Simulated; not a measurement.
Molecular dynamics, with input and output: BSi₂NH₇Cl (part 1 of 2)

The run: molecular dynamics of BSi₂NH₇Cl, SMILES [SiH3]N([SiH3])BCl. Method and program: RKS r2SCAN-d3bjatm/def2-SVP.

The geometry comes from this level: PBE0-D4/def2-TZVP. Figures and captions count atoms from 1; the log counts them from 0 in places.

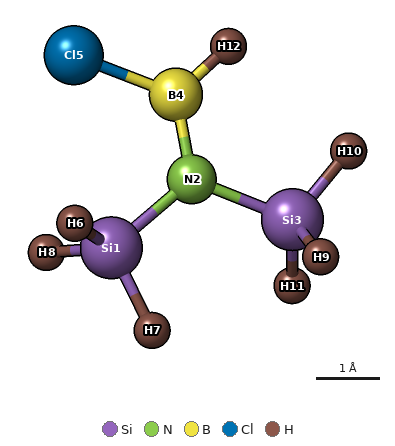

*The structure as given in the input (ball-and-stick view, seen at a tilt; atoms are numbered from 1 in the order of the input).*

Bond lengths as drawn: B–Cl 1.77 Å, B–H 1.19 Å, B–N 1.40 Å, H–Si 1.48 to 1.49 Å and N–Si 1.76 Å.

### Input
```yaml
crystal:
  periodic: [false, false, false]
  atoms:
    - {symbol: Si, position_ang: [-1.467398, -0.511508, 0.405882]}
    - {symbol: N, position_ang: [0.045100, 0.206792, -0.145546]}
    - {symbol: Si, position_ang: [1.552161, -0.554402, 0.335093]}
    - {symbol: B, position_ang: [0.049751, 1.355707, -0.947862]}
    - {symbol: Cl, position_ang: [-1.482970, 2.107809, -1.423024]}
    - {symbol: H, position_ang: [-2.227419, 0.433209, 1.256270]}
    - {symbol: H, position_ang: [-1.062926, -1.689993, 1.218154]}
    - {symbol: H, position_ang: [-2.291142, -0.963754, -0.738798]}
    - {symbol: H, position_ang: [1.652916, -0.573414, 1.816479]}
    - {symbol: H, position_ang: [2.674352, 0.218651, -0.245263]}
    - {symbol: H, position_ang: [1.583948, -1.954968, -0.157277]}
    - {symbol: H, position_ang: [1.050526, 1.870670, -1.340105]}
basis:
  gaussian: {orbitals: def2-SVP}
hamiltonian: {xc: {name: r2SCAN}, dispersion: d3bjatm}
md: {timestep: 0.5 fs, n_steps: 20, ensemble: nve, temperature: 700, initial_velocities: maxwell_boltzmann, seed: 515}
```

Machine: 4 threads of Intel Xeon, 15 GiB of memory available, shared host.

Run as:
```bash
dft run in.yaml --threads 4 --pin off --events-out ev --progress --plain --max-ram 10444MiB
```

### The program's output
```
Functional definition: r2SCAN
  name "r2SCAN"
  cite "Furness, Kaplan, Ning, Perdew & Sun, J. Phys. Chem. Lett. 11, 8208 (2020) doi:10.1021/acs.jpclett.0c02405"
  cite "Furness, Kaplan, Ning, Perdew & Sun, J. Phys. Chem. Lett. 11, 9248 (2020) doi:10.1021/acs.jpclett.0c03077"
  parent r2scan
  parameter k0 = 0.174
  parameter k1 = 0.065
  parameter a1 = 4.9479
  exchange = r2scan_x(k0 = k0, k1 = k1, a1 = a1)
  correlation = r2scan_c
1319 factors; their error is unknown
mean field evaluation 1: about -30540.9828 eV, gradient 5.4e1 eV
mean field evaluation 2: about -30522.1157 eV, gradient 9.9e1 eV
mean field evaluation 4: about -30547.1123 eV, gradient 4.8e0 eV
mean field evaluation 8: about -30547.1757 eV, gradient 6.2e-2 eV
mean field evaluation 16: about -30547.0843 eV, gradient 1.2e-5 eV
mean field -30547.08426744 eV, -1122.5846412709 hartree, gradient 1.2e-5 eV, S^2 0.000000; 0 other end points of the search recorded, 0 dependent functions left out
the calculation of the forces begins
reference -30547.08427856 eV, -1122.5846416798 hartree; 32, 32 occupied and 85, 85 virtual orbitals, 1319 factors
md step     0: t =     0.00 fs  T =   700.0 K  F+E_penalty+E_count = -30547.18205401 eV  E_kin = 0.904820 eV  conserved = -30546.27723402 eV  (26 SCF iters)
these checks for a lower state are left out or cut short: starts, cluster_reference, orbital_swaps, neighbouring_geometries, increment
1319 factors; their error is unknown
mean field -30547.06243981 eV, -1122.5838391205 hartree, gradient 1.4e-5 eV, S^2 0.000000; 0 other end points of the search recorded, 0 dependent functions left out
[... from here on the field's lines of each further geometry are left out, up to the last ...]
md step     1: t =     0.50 fs  T =   683.3 K  F+E_penalty+E_count = -30547.16029894 eV  E_kin = 0.883211 eV  conserved = -30546.27708813 eV  (30 SCF iters)
md step     2: t =     1.00 fs  T =   647.9 K  F+E_penalty+E_count = -30547.11419571 eV  E_kin = 0.837507 eV  conserved = -30546.27668900 eV  (29 SCF iters)
md step     3: t =     1.50 fs  T =   598.9 K  F+E_penalty+E_count = -30547.05024577 eV  E_kin = 0.774145 eV  conserved = -30546.27610088 eV  (29 SCF iters)
md step     4: t =     2.00 fs  T =   543.4 K  F+E_penalty+E_count = -30546.97785514 eV  E_kin = 0.702412 eV  conserved = -30546.27544301 eV  (30 SCF iters)
md step     5: t =     2.50 fs  T =   489.4 K  F+E_penalty+E_count = -30546.90744780 eV  E_kin = 0.632580 eV  conserved = -30546.27486782 eV  (30 SCF iters)
md step     6: t =     3.00 fs  T =   443.7 K  F+E_penalty+E_count = -30546.84810367 eV  E_kin = 0.573586 eV  conserved = -30546.27451738 eV  (30 SCF iters)
md step     7: t =     3.50 fs  T =   410.7 K  F+E_penalty+E_count = -30546.80539001 eV  E_kin = 0.530921 eV  conserved = -30546.27446890 eV  (30 SCF iters)
md step     8: t =     4.00 fs  T =   391.0 K  F+E_penalty+E_count = -30546.78016813 eV  E_kin = 0.505461 eV  conserved = -30546.27470702 eV  (31 SCF iters)
md step     9: t =     4.50 fs  T =   381.9 K  F+E_penalty+E_count = -30546.76881657 eV  E_kin = 0.493686 eV  conserved = -30546.27513071 eV  (30 SCF iters)
md step    10: t =     5.00 fs  T =   378.4 K  F+E_penalty+E_count = -30546.76473906 eV  E_kin = 0.489139 eV  conserved = -30546.27560030 eV  (29 SCF iters)
md step    11: t =     5.50 fs  T =   374.8 K  F+E_penalty+E_count = -30546.76048856 eV  E_kin = 0.484497 eV  conserved = -30546.27599137 eV  (30 SCF iters)
md step    12: t =     6.00 fs  T =   366.3 K  F+E_penalty+E_count = -30546.74970605 eV  E_kin = 0.473478 eV  conserved = -30546.27622836 eV  (30 SCF iters)
md step    13: t =     6.50 fs  T =   349.7 K  F+E_penalty+E_count = -30546.72833935 eV  E_kin = 0.452046 eV  conserved = -30546.27629336 eV  (30 SCF iters)
md step    14: t =     7.00 fs  T =   324.0 K  F+E_penalty+E_count = -30546.69500581 eV  E_kin = 0.418795 eV  conserved = -30546.27621039 eV  (31 SCF iters)
md step    15: t =     7.50 fs  T =   289.9 K  F+E_penalty+E_count = -30546.65069701 eV  E_kin = 0.374676 eV  conserved = -30546.27602099 eV  (30 SCF iters)
md step    16: t =     8.00 fs  T =   249.4 K  F+E_penalty+E_count = -30546.59817314 eV  E_kin = 0.322406 eV  conserved = -30546.27576706 eV  (30 SCF iters)
md step    17: t =     8.50 fs  T =   205.7 K  F+E_penalty+E_count = -30546.54133393 eV  E_kin = 0.265855 eV  conserved = -30546.27547900 eV  (28 SCF iters)
md step    18: t =     9.00 fs  T =   162.1 K  F+E_penalty+E_count = -30546.48472100 eV  E_kin = 0.209543 eV  conserved = -30546.27517781 eV  (31 SCF iters)
md step    19: t =     9.50 fs  T =   122.4 K  F+E_penalty+E_count = -30546.43315770 eV  E_kin = 0.158278 eV  conserved = -30546.27488007 eV  (31 SCF iters)
the calculation of the forces begins
reference -30546.29349410 eV, -1122.5555808868 hartree; 32, 32 occupied and 85, 85 virtual orbitals, 1319 factors
1319 factors; their error is unknown
mean field evaluation 192: about -30546.2935 eV, gradient 4.3e-4 eV
mean field -30546.29348292 eV, -1122.5555804761 hartree, gradient 1.4e-5 eV, S^2 0.000000; 1 other end points of the search recorded, 0 dependent functions left out
the calculation of the forces begins
reference -30546.29349410 eV, -1122.5555808868 hartree; 32, 32 occupied and 85, 85 virtual orbitals, 1319 factors
md step    20: t =    10.00 fs  T =    90.4 K  F+E_penalty+E_count = -30546.39144779 eV  E_kin = 0.116842 eV  conserved = -30546.27460538 eV  (29 SCF iters)
```

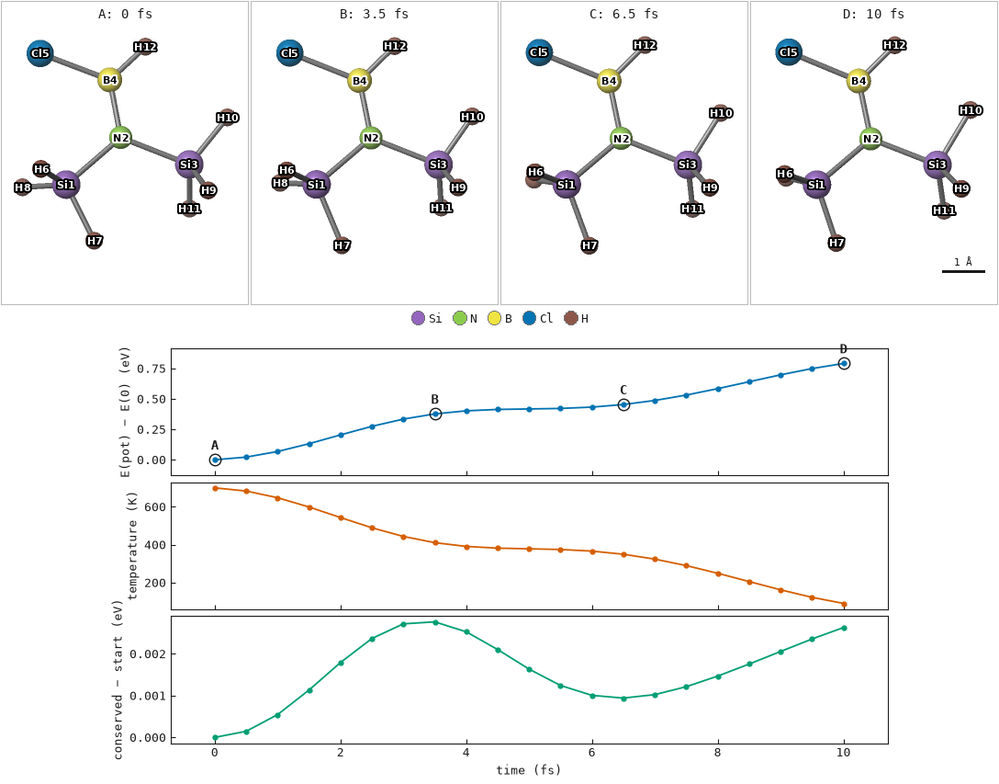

*Frames of the molecular dynamics (ball-and-stick, seen at a tilt) above the curves, on which the letters mark them.*

The trajectory kept here has 21 frames over 10 fs. The temperature starts at 700 K, ranges from 90 to 700 K and averages 265 K over the second half. The potential energy ends 0.791 eV above its first value. The conserved quantity stays within 0.0028 eV. After an unweighted best fit of the last frame on the first, the root-mean-square displacement is 0.16 Å, and H8 has moved furthest (0.37 Å).

```
Total energy: -30546.39145897 eV, -1122.5591810293 hartree
Atom 0 at    -1.441714    -0.502898     0.446760 Å, force    -0.677078    -1.124481    -2.870577 eV/Å
Atom 1 at     0.070833     0.144708    -0.184443 Å, force    -1.129935     1.078710     0.647069 eV/Å
Atom 2 at     1.525088    -0.560733     0.339914 Å, force     2.992117    -0.105906     0.965210 eV/Å
Atom 3 at     0.039590     1.323076    -0.950309 Å, force     0.171623     0.987630    -0.161343 eV/Å
Atom 4 at    -1.493958     2.137066    -1.436450 Å, force     0.254852    -0.433297     0.229999 eV/Å
Atom 5 at    -2.369420     0.297498     1.218356 Å, force    -0.221872     0.668382     0.367866 eV/Å
Atom 6 at    -1.212703    -1.782600     1.099291 Å, force     0.421652    -0.437307     0.634590 eV/Å
Atom 7 at    -1.875743    -0.899408    -0.975628 Å, force    -0.852948     0.041428     0.952092 eV/Å
Atom 8 at     1.724479    -0.495506     1.926666 Å, force    -0.359104    -0.168414    -1.459817 eV/Å
Atom 9 at     2.550881     0.407651    -0.308685 Å, force    -0.267036    -0.948936     0.488518 eV/Å
Atom 10 at     1.704537    -2.019464    -0.132903 Å, force    -0.186423     0.811124     0.291843 eV/Å
Atom 11 at     1.034773     1.952444    -1.252025 Å, force    -0.145848    -0.368932    -0.085451 eV/Å
Dipole moment:     0.031394    -0.205857     0.277933 e Å
```

### Trajectory as extended XYZ (Å, eV, eV/Å), 21 frames, from step=0 to step=20
```
12
Properties=species:S:1:pos:R:3:forces:R:3 step=0 time_fs=0.0 energy=-30547.18205 temperature=700.0
Si   -1.4674   -0.5115    0.4059   -0.3505  -0.1340   0.1052
N     0.0451    0.2068   -0.1455   -0.0053   0.0709  -0.0492
Si    1.5522   -0.5544    0.3351    0.3567  -0.1269   0.0765
B     0.0498    1.3557   -0.9479   -0.0531   0.1187  -0.0811
Cl   -1.4830    2.1078   -1.4230   -0.2060   0.0953  -0.0598
H    -2.2274    0.4332    1.2563   -0.0781   0.0762   0.0801
H    -1.0629   -1.6900    1.2182    0.0220  -0.0911   0.0628
H    -2.2911   -0.9638   -0.7388   -0.0840  -0.0466  -0.0954
H     1.6529   -0.5734    1.8165    0.0224  -0.0103   0.1367
H     2.6744    0.2187   -0.2453    0.1048   0.0459  -0.0356
H     1.5839   -1.9550   -0.1573    0.0166  -0.1325  -0.0380
H     1.0505    1.8707   -1.3401    0.2545   0.1343  -0.1022
12
Properties=species:S:1:pos:R:3:forces:R:3 step=1 time_fs=0.5 energy=-30547.16030 temperature=683.3
Si   -1.4656   -0.5105    0.4078   -0.3261  -0.2017   0.3159
N     0.0476    0.2031   -0.1481   -0.1365   0.0984   0.0272
Si    1.5502   -0.5548    0.3357    0.2693  -0.0562  -0.1482
B     0.0495    1.3528   -0.9476   -0.1653   0.1469  -0.0618
Cl   -1.4835    2.1094   -1.4237   -0.1805   0.0583  -0.0389
H    -2.2443    0.4332    1.2622    0.0503  -0.0521  -0.0404
H    -1.0697   -1.7107    1.2166   -0.0167   0.1203  -0.0348
H    -2.2570   -0.9586   -0.7514   -0.2238  -0.0851  -0.1743
H     1.6564   -0.5684    1.7955    0.0347  -0.0195   0.5531
H     2.6529    0.2236   -0.2427    0.3158   0.1565  -0.1368
H     1.5899   -1.9452   -0.1515    0.0177  -0.3313  -0.1119
H     1.0438    1.8752   -1.3324    0.3611   0.1655  -0.1490
12
Properties=species:S:1:pos:R:3:forces:R:3 step=2 time_fs=1.0 energy=-30547.11420 temperature=647.9
Si   -1.4639   -0.5095    0.4098   -0.3213  -0.2761   0.4960
N     0.0500    0.1995   -0.1507   -0.2651   0.1277   0.1026
Si    1.5484   -0.5551    0.3363    0.1856   0.0072  -0.3869
B     0.0492    1.3499   -0.9474   -0.2548   0.1843  -0.0508
Cl   -1.4840    2.1109   -1.4245   -0.1555   0.0216  -0.0185
H    -2.2612    0.4331    1.2679    0.1746  -0.1710  -0.1547
H    -1.0766   -1.7311    1.2149   -0.0495   0.3212  -0.1227
H    -2.2233   -0.9536   -0.7644   -0.3493  -0.1178  -0.2383
H     1.6599   -0.5634    1.7759    0.0506  -0.0264   0.9783
H     2.6323    0.2289   -0.2404    0.5191   0.2659  -0.2361
H     1.5958   -1.9363   -0.1460    0.0207  -0.5230  -0.1829
H     1.0379    1.8801   -1.3250    0.4449   0.1864  -0.1860
12
Properties=species:S:1:pos:R:3:forces:R:3 step=3 time_fs=1.5 energy=-30547.05025 temperature=598.9
Si   -1.4622   -0.5085    0.4118   -0.3370  -0.3581   0.6316
N     0.0524    0.1959   -0.1533   -0.3894   0.1588   0.1765
Si    1.5465   -0.5555    0.3369    0.1183   0.0600  -0.6207
B     0.0488    1.3471   -0.9472   -0.3154   0.2348  -0.0504
Cl   -1.4846    2.1125   -1.4252   -0.1309  -0.0147   0.0013
H    -2.2775    0.4326    1.2733    0.2905  -0.2758  -0.2585
H    -1.0835   -1.7507    1.2129   -0.0750   0.5051  -0.1977
H    -2.1905   -0.9488   -0.7780   -0.4568  -0.1423  -0.2800
H     1.6636   -0.5585    1.7586    0.0682  -0.0307   1.3823
H     2.6128    0.2349   -0.2387    0.7030   0.3655  -0.3268
H     1.6019   -1.9286   -0.1410    0.0249  -0.6957  -0.2466
H     1.0330    1.8855   -1.3180    0.4997   0.1930  -0.2111
12
Properties=species:S:1:pos:R:3:forces:R:3 step=4 time_fs=2.0 energy=-30546.97786 temperature=543.4
Si   -1.4606   -0.5075    0.4139   -0.3729  -0.4481   0.7128
N     0.0547    0.1923   -0.1558   -0.5080   0.1917   0.2483
Si    1.5446   -0.5559    0.3375    0.0816   0.1003  -0.8262
B     0.0484    1.3443   -0.9470   -0.3433   0.3008  -0.0616
Cl   -1.4851    2.1140   -1.4259   -0.1067  -0.0505   0.0207
H    -2.2932    0.4315    1.2781    0.3948  -0.3631  -0.3489
H    -1.0906   -1.7691    1.2105   -0.0926   0.6674  -0.2578
H    -2.1588   -0.9445   -0.7922   -0.5443  -0.1568  -0.2936
H     1.6674   -0.5537    1.7446    0.0846  -0.0326   1.7297
H     2.5951    0.2417   -0.2378    0.8557   0.4458  -0.4016
H     1.6079   -1.9226   -0.1365    0.0297  -0.8375  -0.2985
H     1.0294    1.8913   -1.3116    0.5215   0.1827  -0.2234
12
Properties=species:S:1:pos:R:3:forces:R:3 step=5 time_fs=2.5 energy=-30546.90745 temperature=489.4
Si   -1.4589   -0.5066    0.4160   -0.4269  -0.5461   0.7338
N     0.0570    0.1888   -0.1583   -0.6197   0.2265   0.3174
Si    1.5428   -0.5562    0.3379    0.0890   0.1269  -0.9781
B     0.0479    1.3416   -0.9468   -0.3377   0.3831  -0.0844
Cl   -1.4857    2.1156   -1.4266   -0.0826  -0.0855   0.0396
H    -2.3080    0.4294    1.2821    0.4852  -0.4311  -0.4237
H    -1.0980   -1.7859    1.2075   -0.1022   0.8050  -0.3022
H    -2.1283   -0.9405   -0.8072   -0.6114  -0.1606  -0.2753
H     1.6714   -0.5490    1.7348    0.0962  -0.0329   1.9846
H     2.5794    0.2496   -0.2379    0.9668   0.4977  -0.4542
H     1.6141   -1.9185   -0.1328    0.0338  -0.9373  -0.3347
H     1.0270    1.8976   -1.3057    0.5095   0.1543  -0.2229
12
Properties=species:S:1:pos:R:3:forces:R:3 step=6 time_fs=3.0 energy=-30546.84810 temperature=443.7
Si   -1.4573   -0.5057    0.4182   -0.4952  -0.6508   0.6931
N     0.0591    0.1853   -0.1607   -0.7234   0.2635   0.3829
Si    1.5409   -0.5566    0.3383    0.1512   0.1402  -1.0544
B     0.0473    1.3389   -0.9466   -0.3010   0.4807  -0.1171
Cl   -1.4863    2.1171   -1.4273   -0.0587  -0.1198   0.0579
H    -2.3216    0.4263    1.2851    0.5598  -0.4787  -0.4818
H    -1.1056   -1.8008    1.2037   -0.1040   0.9161  -0.3308
H    -2.0994   -0.9369   -0.8228   -0.6596  -0.1538  -0.2243
H     1.6757   -0.5443    1.7297    0.0993  -0.0327   2.1170
H     2.5660    0.2587   -0.2390    1.0294   0.5140  -0.4795
H     1.6203   -1.9168   -0.1298    0.0363  -0.9869  -0.3521
H     1.0258    1.9042   -1.3003    0.4658   0.1083  -0.2109
```

Cost: the run behind this (12 atoms in its input) took 34 s of wall time on 4 threads of Intel Xeon Platinum 8488C. The machine was shared with other jobs. The program was a development build.
